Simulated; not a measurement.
**Single-point calculation of Mg₂₇O₂₆ (charge +1) (part 1 of 3)**

- system: Mg₂₇O₂₆ (defect cell, 53 atoms in the cell, total charge +1)
- method: DFT PBE, scalar-relativistic, plane waves, PAW, spin-polarised

The structure derives from an entry of the Crystallography Open Database.

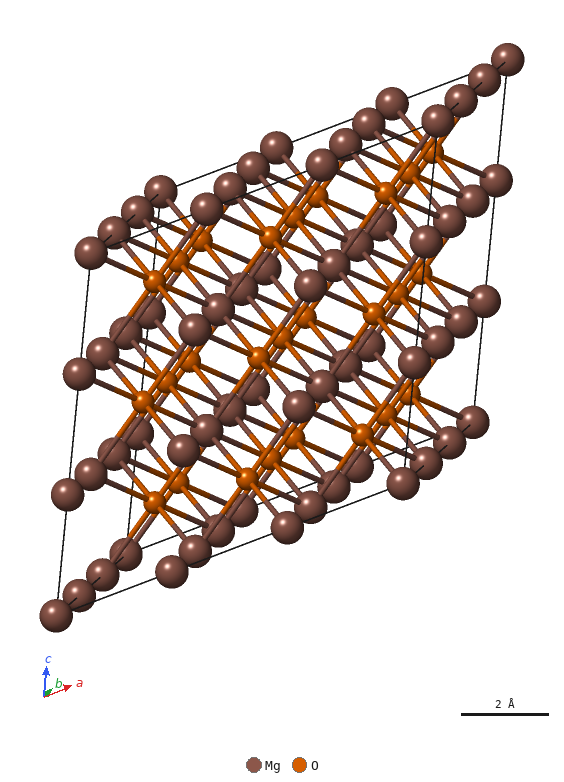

Fig. 1: The structure as given in the input (ball-and-stick view of the cell of the calculation, seen slightly off an axis). An atom can appear more than once, as a periodic image.

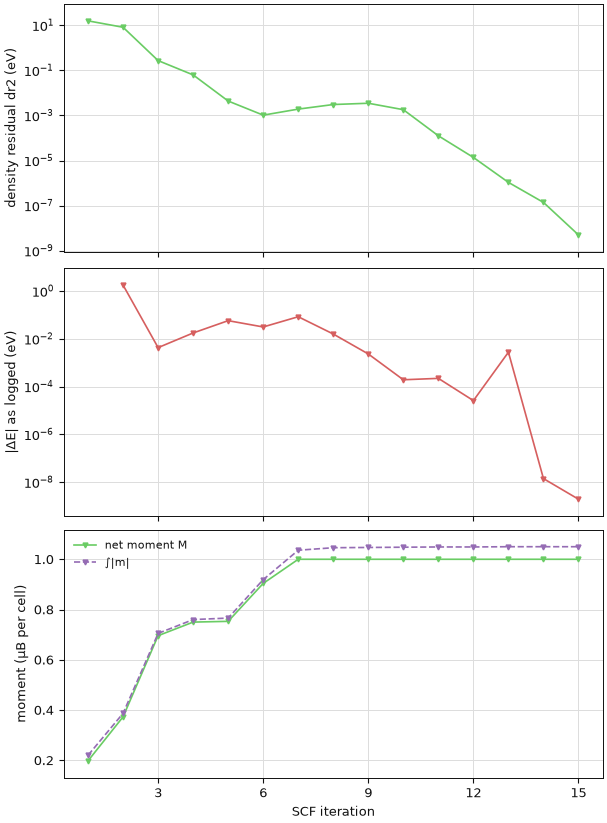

Fig. 2: Convergence of the self-consistent field: density residual dr2, size of the energy change and magnetic moment against the SCF iteration. The residual falls almost steadily, with no more than small rises. The net moment goes from 0.2 to 1.0 μB per cell.

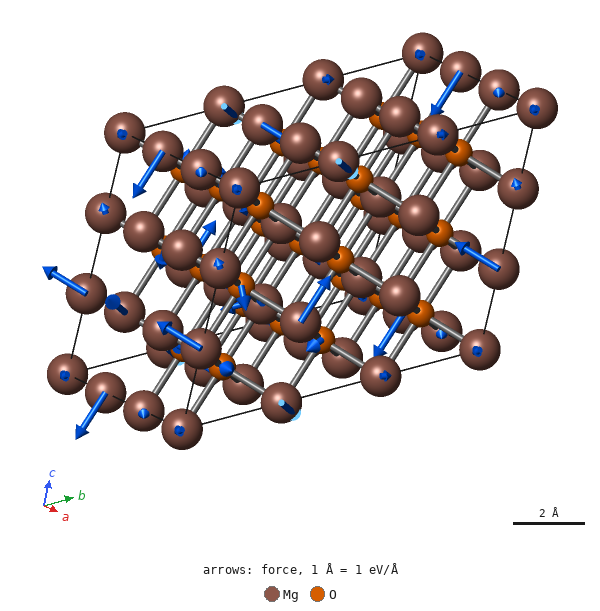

Fig. 3: Forces on the atoms as blue arrows (ball-and-stick view of the cell of the calculation, seen slightly off an axis); the smallest are left out. The largest act on Mg4, Mg5, Mg10, Mg11, Mg13 (1.59 eV/Å); Mg2 (1.58 eV/Å); O28, O29, O30, O32, O33, O34 and 6 more (0.76 eV/Å). Atoms are counted from 1 in the order of the input and aren't labelled in the picture. The geometry is not a stationary point of this energy.

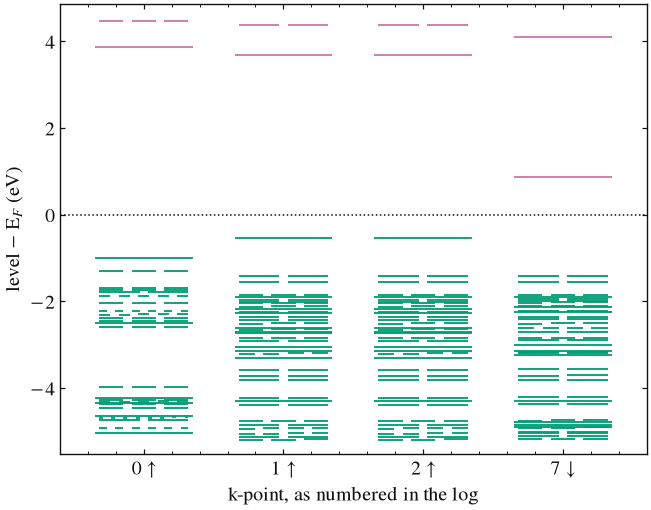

Fig. 4: Kohn–Sham levels near the Fermi level (dotted) at the few k-points that the log prints; levels within 0.02 eV of each other stand side by side. Among these points the highest filled and lowest empty levels are 1.40 eV apart; the gap on the full mesh, 0.84 eV, has an edge at a point that isn't printed.

The input and output of the run follow.

The input
```yaml
crystal:
  lattice:
    - [0.0, 6.3255, 6.3255]
    - [6.3255, 0.0, 6.3255]
    - [6.3255, 6.3255, 0.0]
  atoms:
    - { symbol: Mg, position: [-5.4821e-06, -0.000299519, 0.0005085354] }
    - { symbol: Mg, position: [-0.0005613817, -0.0008924534, 0.3343203194], spin: 0.2 }
    - { symbol: Mg, position: [-1.53275e-05, -0.0003319909, 0.6670118074] }
    - { symbol: Mg, position: [-0.0004937963, 0.3334247969, 7.30152e-05], spin: 0.2 }
    - { symbol: Mg, position: [-0.0004401064, 0.3333415438, 0.3342497391], spin: 0.2 }
    - { symbol: Mg, position: [-0.0001784234, 0.3330938682, 0.6671438401] }
    - { symbol: Mg, position: [8.4908e-06, 0.6661856625, 0.0005141558] }
    - { symbol: Mg, position: [-0.0001613899, 0.6662759393, 0.3339310695] }
    - { symbol: Mg, position: [-0.0001780707, 0.6662773012, 0.6671458497] }
    - { symbol: Mg, position: [0.3336985381, -0.0007583074, 5.3061e-05], spin: 0.2 }
    - { symbol: Mg, position: [0.3337138894, -0.0007902174, 0.3342220198], spin: 0.2 }
    - { symbol: Mg, position: [0.3334233924, -0.000500893, 0.6671234286] }
    - { symbol: Mg, position: [0.3337519586, 0.3334659671, 1.39323e-05], spin: 0.2 }
    - { symbol: Mg, position: [0.3332464394, 0.3329359347, 0.3337562807] }
    - { symbol: Mg, position: [0.333235677, 0.332933401, 0.6672860191] }
    - { symbol: Mg, position: [0.3334220205, 0.6663334336, 0.0003352141] }
    - { symbol: Mg, position: [0.3332679369, 0.6664163345, 0.3337578742] }
    - { symbol: Mg, position: [0.3334272268, 0.6663071816, 0.6671292911] }
    - { symbol: Mg, position: [0.6664867988, -0.0003034126, 0.0005079846] }
    - { symbol: Mg, position: [0.666601311, -0.000525171, 0.3339388704] }
    - { symbol: Mg, position: [0.6665710765, -0.000495182, 0.6671605481] }
    - { symbol: Mg, position: [0.666633485, 0.333113369, 0.0003466447] }
    - { symbol: Mg, position: [0.6667455724, 0.3328926599, 0.3337852134] }
    - { symbol: Mg, position: [0.6666283366, 0.3330943734, 0.6671471327] }
    - { symbol: Mg, position: [0.6666318186, 0.6663123768, 0.0003217994] }
    - { symbol: Mg, position: [0.6666534964, 0.6662843741, 0.3339129189] }
    - { symbol: Mg, position: [0.6666268421, 0.6663056108, 0.6671263164] }
    - { symbol: O, position: [0.1666399645, 0.166299716, 0.501090254] }
    - { symbol: O, position: [0.1666178869, 0.1662973557, 0.8331864809] }
    - { symbol: O, position: [0.1666633838, 0.5002502244, 0.1671137078] }
    - { symbol: O, position: [0.166528112, 0.4996625457, 0.5005046555] }
    - { symbol: O, position: [0.1666756207, 0.5002523227, 0.8331637617] }
    - { symbol: O, position: [0.1666153336, 0.8323014788, 0.1671539892] }
    - { symbol: O, position: [0.1666369196, 0.8323231601, 0.5010864608] }
    - { symbol: O, position: [0.1667408415, 0.8329442839, 0.8337504059] }
    - { symbol: O, position: [0.5006026142, 0.1662954259, 0.1671110662] }
    - { symbol: O, position: [0.4999907291, 0.166177162, 0.5005028866] }
    - { symbol: O, position: [0.5006061611, 0.1663010952, 0.8331641661] }
    - { symbol: O, position: [0.5000150301, 0.49963379, 0.1670238096] }
    - { symbol: O, position: [0.5000148264, 0.4996490046, 0.5005087888] }
    - { symbol: O, position: [0.5000507612, 0.4997193585, 0.8337158438] }
    - { symbol: O, position: [0.5006169037, 0.8323192679, 0.1671182594] }
    - { symbol: O, position: [0.5000425722, 0.832877945, 0.5005295058] }
    - { symbol: O, position: [0.5000290713, 0.8328991455, 0.8337371219] }
    - { symbol: O, position: [0.8326784962, 0.1662338304, 0.1671579363] }
    - { symbol: O, position: [0.8326627046, 0.166248183, 0.5011252122] }
    - { symbol: O, position: [0.8332685102, 0.1663814766, 0.8337694842] }
    - { symbol: O, position: [0.8326747375, 0.5002226101, 0.1671312901] }
    - { symbol: O, position: [0.8332427117, 0.4996879448, 0.5005328048] }
    - { symbol: O, position: [0.8332390118, 0.499686784, 0.8337303022] }
    - { symbol: O, position: [0.8332689371, 0.8329125799, 0.1672365912] }
    - { symbol: O, position: [0.8332023911, 0.8328668423, 0.500555982] }
    - { symbol: O, position: [0.8332659614, 0.8329003213, 0.833774215] }
magnetization:
  spin_polarized: true
total_charge: 1
basis:
  ecutwfc: 420
  fft_grid_basis: typed
kpoints:
  mp_grid: { grid: [2, 2, 2] }
hamiltonian:
  xc: pbe
  pseudopotentials: { kind: paw }
scf:
  occupations: { method: gaussian, width: 0.05 }
output:
  forces: true
  stress: false
  eigenvalues: true
  bader: true
  write_density: true
  volumetric_format: npy
  populations: true
```

Run as:
```bash
dft run input.yaml --threads 4 --pin off --max-ram 10240MiB --backend cpu --events-out ev --progress --plain --runs-dir out
```

Log
```
Engine: dft, aarch64-unknown-linux-gnu
Pseudopotentials: kind: paw
Pseudopotential: Mg, paw, valence charge 10, recommended cutoff 420 eV (normal), Mg.paw
Pseudopotential: O, paw, valence charge 6, recommended cutoff 420 eV (normal), O.paw
Functional definition: PBE
  parameter kappa = 0.804
  parameter beta = 0.06672455060314922
  exchange = pbe_x(kappa = kappa, mu = beta*pi^2/3)
  correlation = pbe_c(beta = beta)
Crystal: 53 atoms, lattice volume = 506.191 Å³
Basis set: ecut = 420 eV, 9841 PW (Γ), exchange–correlation on 120×120×120 points (8 copies of the dense FFT grid, shifted against one another)
Bands: 267, of which v1, the nominal top of the filled ones, is band 213 counted from 1 (212 counted from 0)
Symmetry: 1 space group operations
Space group: P1 (ITA 1), of the structure as read, at distance tolerance 8.0e-5 Å
Magnetic group: BNS 1.1 (UNI 1), of the structure as read, at distance tolerance 8.0e-5 Å
k-points: 8
Non-local potential: Mg, projectors of the file, l = 0: 3, l = 1: 2, l = 2: 1
Non-local potential: O, projectors of the file, l = 0: 2, l = 1: 2, l = 2: 1
PAW form: soft (Blöchl's): semilocal exchange-correlation on the pseudo side does not see the compensation charge
PAW one-centre angular grid: Mg, 110 points (default); XC on 64 Gauss nodes
PAW one-centre angular grid: O, 110 points (default); XC on 64 Gauss nodes
Initial density: superposition of atomic densities (chi_scale 0.1, normalization cell, long waves kept (reshape's long-wave potential 0.32 eV rms))
Starting moments: Σ|m| = 1.2 μB on 6 of 53 sites
Initial wavefunctions: pseudopotential atomic-orbital guess
Functional: x = pbe(κ = 0.804, μ = 0.2195149727645171), c = pbe(β = 0.06672455060314922)
SCF iter   1: F=—  HF=-66781.721580 eV  |F-HF|=—  |Δ(HF+E_count)|=         —  Δρ=4.33e-2 (↑3.51e-2 ↓4.33e-2)  dr2=1.58e1  dr2_m=5.11e-1  M=0.198 μB ∫|m|=0.220 μB  β_m=0.30  ethr=3.10e-3  ⟨swp⟩=6.0  Hψ=17839  notcnv=0  defer=86
preconditioner: auto → Resta (q_TF=auto, 2.650 Å⁻¹)  ε∞=3.4  [insulator: Δε(μ)=0.073 eV  Ē_g=15.425 eV  σ=0.050 eV  W_gap=0.52  n_scr=168 (ndim 8)  ℏωp=23.9 eV  f_vac=0.000  D(μ)=8.23/eV (n_scr^D=50)  ε∞_Penn≈3.4]
spin=Collinear: Resta preconditioning applied to the charge; magnetization (m = ρ↑ − ρ↓) channel mixes plain (no charge-response kernel on spin).
SCF iter   2: F=—  HF=-66779.964801 eV  |F-HF|=—  |Δ(HF+E_count)|=    1.76e0  Δρ=3.03e-2 (↑2.47e-2 ↓3.03e-2)  dr2=8.19e0  dr2_m=2.57e-1  M=0.373 μB ∫|m|=0.387 μB  β_m=0.30  ethr=3.10e-3  ⟨swp⟩=2.0  Hψ=5030  notcnv=0  defer=756
SCF iter   3: F=—  HF=-66779.960542 eV  |F-HF|=—  |Δ(HF+E_count)|=   4.26e-3  Δρ=8.52e-3 (↑8.52e-3 ↓7.10e-3)  dr2=2.72e-1  dr2_m=1.43e-1  M=0.696 μB ∫|m|=0.705 μB  β_m=0.30  ethr=1.93e-3  ⟨swp⟩=2.0  Hψ=7017  notcnv=0  defer=756
SCF iter   4: F=—  HF=-66779.943056 eV  |F-HF|=—  |Δ(HF+E_count)|=   1.75e-2  Δρ=5.17e-3 (↑5.17e-3 ↓4.49e-3)  dr2=6.30e-2  dr2_m=7.59e-2  M=0.750 μB ∫|m|=0.760 μB  β_m=0.30  ethr=6.40e-5  ⟨swp⟩=2.0  Hψ=7020  notcnv=0  defer=762
SCF iter   5: F=—  HF=-66780.000377 eV  |F-HF|=—  |Δ(HF+E_count)|=   5.73e-2  Δρ=3.03e-3 (↑3.03e-3 ↓2.93e-3)  dr2=4.36e-3  dr2_m=3.90e-2  M=0.753 μB ∫|m|=0.766 μB  β_m=0.30  ethr=1.48e-5  ⟨swp⟩=2.0  Hψ=7729  notcnv=0  defer=762
SCF iter   6: F=—  HF=-66780.031596 eV  |F-HF|=—  |Δ(HF+E_count)|=   3.12e-2  Δρ=2.45e-3 (↑2.45e-3 ↓2.39e-3)  dr2=1.03e-3  dr2_m=2.65e-2  M=0.904 μB ∫|m|=0.919 μB  β_m=1.00  ethr=1.03e-6  ⟨swp⟩=2.1  Hψ=5292  notcnv=0  defer=762
SCF iter   7: F=—  HF=-66780.115320 eV  |F-HF|=—  |Δ(HF+E_count)|=   8.37e-2  Δρ=7.06e-4 (↑5.97e-4 ↓7.06e-4)  dr2=1.91e-3  dr2_m=1.60e-3  M=1.000 μB ∫|m|=1.036 μB  β_m=1.00  ethr=2.42e-7  ⟨swp⟩=4.4  Hψ=8873  notcnv=0  defer=762
SCF iter   8: F=—  HF=-66780.131159 eV  |F-HF|=—  |Δ(HF+E_count)|=   1.58e-2  Δρ=3.93e-4 (↑2.79e-4 ↓3.93e-4)  dr2=3.05e-3  dr2_m=6.61e-5  M=1.000 μB ∫|m|=1.046 μB  β_m=1.00  ethr=2.42e-7  ⟨swp⟩=3.1  Hψ=8100  notcnv=0  defer=762
SCF iter   9: F=—  HF=-66780.133468 eV  |F-HF|=—  |Δ(HF+E_count)|=   2.31e-3  Δρ=2.52e-4 (↑2.20e-4 ↓2.52e-4)  dr2=3.48e-3  dr2_m=1.95e-6  M=1.000 μB ∫|m|=1.047 μB  β_m=0.30  ethr=2.42e-7  ⟨swp⟩=2.0  Hψ=6918  notcnv=0  defer=762
Mixer restart at iter 9: flushing history
spin-set hold released at iteration 9 (site moments contracting): the magnetisation degrees of freedom join the quasi-Newton model from the next iteration; the mixer history was flushed
SCF iter  10: F=—  HF=-66780.133660 eV  |F-HF|=—  |Δ(HF+E_count)|=   1.92e-4  Δρ=1.78e-4 (↑1.59e-4 ↓1.78e-4)  dr2=1.80e-3  dr2_m=1.62e-6  M=1.000 μB ∫|m|=1.048 μB  β_m=0.65  ethr=2.42e-7  ⟨swp⟩=2.0  Hψ=4555  notcnv=0  defer=762
SCF iter  11: F=—  HF=-66780.133880 eV  |F-HF|=—  |Δ(HF+E_count)|=   2.20e-4  Δρ=8.28e-5 (↑8.28e-5 ↓6.72e-5)  dr2=1.25e-4  dr2_m=1.24e-6  M=1.000 μB ∫|m|=1.049 μB  β_m=0.61  ethr=2.42e-7  ⟨swp⟩=2.0  Hψ=6884  notcnv=0  defer=762
SCF iter  12: F=—  HF=-66780.133854 eV  |F-HF|=—  |Δ(HF+E_count)|=   2.58e-5  Δρ=2.81e-5 (↑2.15e-5 ↓2.81e-5)  dr2=1.37e-5  dr2_m=4.76e-7  M=1.000 μB ∫|m|=1.049 μB  β_m=0.81  ethr=2.94e-8  ⟨swp⟩=2.0  Hψ=5136  notcnv=0  defer=762
SCF iter  13: F=—  HF=-66780.131119 eV  |F-HF|=—  |Δ(HF+E_count)|=   2.74e-3  Δρ=8.24e-6 (↑8.24e-6 ↓8.22e-6)  dr2=1.07e-6  dr2_m=8.73e-9  M=1.000 μB ∫|m|=1.050 μB  β_m=0.76  ethr=3.22e-9  ⟨swp⟩=2.4  Hψ=6866  notcnv=0  defer=762
SCF iter  14: F=—  HF=-66780.131119 eV  |F-HF|=—  |Δ(HF+E_count)|=   1.40e-8  Δρ=3.37e-6 (↑3.16e-6 ↓3.37e-6)  dr2=1.38e-7  dr2_m=1.96e-9  M=1.000 μB ∫|m|=1.050 μB  β_m=0.70  ethr=2.51e-10  ⟨swp⟩=2.0  Hψ=5154  notcnv=0  defer=762
SCF iter  15: F=-66780.131119 eV  HF=-66780.131119 eV  |F-HF|=4.10e-9  |Δ(HF+E_count)|=   1.92e-9  Δρ=7.41e-7 (↑6.22e-7 ↓7.41e-7)  dr2=4.97e-9  dr2_m=3.67e-10  M=1.000 μB ∫|m|=1.050 μB  ethr=2.35e-11  ⟨swp⟩=11.1  Hψ=22722  notcnv=0
SCF 1 converged in 15 iterations: F = -66780.131119 eV  dr2 = 4.97e-9
  greatest PAW one-centre occupation: 1.000 electrons in one spin orbital (limit 2), on the Mg atom at site 19 (counted from 0), in its partial waves of l = 0
SCF converged after 15 iterations
Magnetization: 1.0000 μB (213.0000 up, 212.0000 down)
Absolute magnetization: 1.0480 μB (∫|ρ↑−ρ↓|, with the PAW one-centre terms)
Spin contamination: 0.0025 ħ² per cell (⟨S²⟩ above its minimum at these occupations)
Per-site moments (μB) at R_I (Å): [(-0.00016135822494438623, 0.8693674770926432), (0.010823631876046248, 0.8675216675598346), (-0.00016143515979448337, 0.869434728877767), (0.010877065358624023, 0.8678686564633922), (0.010889219124867929, 0.8679196807031546), (0.00040335480218934953, 0.8684685015486284), (-0.00016148317364453958, 0.8695541621298438), (0.0004029259620144659, 0.8683727589260837), (0.000403075376788091, 0.8685256503808564), (0.010898211159054413, 0.8679953938653248), (0.010889530698321185, 0.8679371627344117), (0.00040324763419569165, 0.8684102702324097), (0.010854188723524102, 0.8677180553878211), (-0.00016146125616927452, 0.869479079126392), (-0.0001614587510947741, 0.8694037214755304), (0.0004031013864613842, 0.8683330084357048), (-0.00016149720583548885, 0.8695047057780111), (0.0004034647325417468, 0.8683835265913222), (-0.00016147463773715103, 0.8694173808378829), (0.00040335196579987707, 0.8684364363758729), (0.00040317748788358917, 0.8683670818952494), (0.00040312585155669023, 0.8684941289329986), (-0.0001614804086298348, 0.8695613824571288), (0.00040280148175423887, 0.8684073249724078), (0.0004034209813030195, 0.8683757786385726), (0.00040314759635616933, 0.8684484480821272), (-2.736268258526971e-6, 0.8692433912652575), (0.02075865788976685, 0.8684102702324097), (0.020763949111051675, 0.8684685015486284), (0.02076289254882966, 0.8684757235976861), (0.0011099965128015604, 0.8695543845616596), (0.02075909869526849, 0.8683835265913222), (0.02075174777712036, 0.8683330084357048), (0.020769258510124337, 0.8684534577103555), (0.001110241941831344, 0.8695058987840814), (0.02077039840475509, 0.8684364363758729), (0.0011098240998708296, 0.8695075569132784), (0.020760961314255307, 0.8683670818952494), (0.0011099318673972838, 0.8694020995909578), (0.0011101885549975568, 0.8695436897890968), (5.110110084050701e-5, 0.8677180553878211), (0.02075530562288293, 0.8683757786385726), (5.082287697097128e-5, 0.8679371627344117), (5.0789747219902805e-5, 0.8679953938653248), (0.020757648586308554, 0.8684610037527865), (0.0207578567119922, 0.8684579238187622), (0.0011102984318324158, 0.869571545087997), (0.02076472711407453, 0.8684801362191249), (5.081984894473052e-5, 0.8679196807031546), (5.0862681600239366e-5, 0.8678686564633922), (0.0011099980331283738, 0.8695222565280599), (5.107090287735319e-5, 0.8675216675598346), (0.0011103571468780939, 0.8694660149134419)]
Free energy (F): -66780.131119 eV
Harris-Foulkes:  -66780.131119 eV  (|F-HF|=4.10e-9)
Internal energy: -66780.131119 eV  (E = F + TS)
E sigma→0 (E₀):  -66780.131119 eV
Fermi energy:    9.329095 eV
--- Per-component energies (eV) ---
  E_band       = -7978.163213
  E_kinetic    = 6711.456323
  E_local      = -43647.370482  (includes V_loc(G=0)·N_el)
  E_nonlocal   = 3806.376173
  E_hartree    = 15170.002511
  E_xc         = -2756.750030
  E_vxc        = -3532.714464  (∫ρ·V_xc dr)
  E_paw        = -11993.995224  (= ΣΔE_a)
  E_vpaw       = -1655.979707  (= ΣTr[D̂ρ^β])
  E_aug_tail   = 0.065367  (compensation charges beyond the density's cutoff)
  E_ewald      = -34069.915757
  E_smearing   = -0.000000  (= −TS)
  E_closure    = 0.000000  (closes the sum)
  E_deformation_potential = 18.092130  (in the stress; not in F)
  Σ components = -66780.131119   (vs F -66780.131119, Δ=0.00e0)
```

Cost: the run behind this (53 atoms in its input) took 4.7 min of wall time on 4 threads of Arm Neoverse N1, with a peak memory of 3.3 GiB. The host was shared, so the time is rough. The program was a development build.
